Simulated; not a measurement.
# Counting the atoms in a cell of Mo₃Si

Mo₃Si (space group Pm3̄n, No. 223), a = 4.834 Å. Cell and atoms were relaxed with LDA.

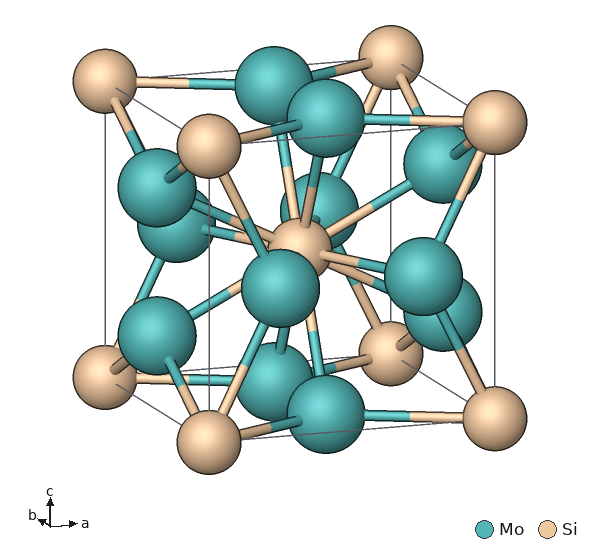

The picture shows more atoms than one cell owns: a corner is shared by eight cells, an edge by four and a face by two. That gives:

| element | place | drawn | share of each | atoms |
| --- | --- | --- | --- | --- |
| Mo | on a face | 12 | 1/2 | 6 |
| Si | at a corner | 8 | 1/8 | 1 |
| Si | inside | 1 | 1 | 1 |

So the cell holds 6 Mo and 2 Si, which is two formula units of Mo₃Si.

Its volume is 112.94 Å³ and the atoms in it weigh 631.87 u, so the density is 631.87 × 1.6605 / 112.94 = 9.29 g/cm³.

The run (cell relaxation, LDA, SiMo3, 8 atoms, k-mesh 6×6×6, cutoff 420 eV) took 11 s on 4 threads of Arm Neoverse V2, shared host.
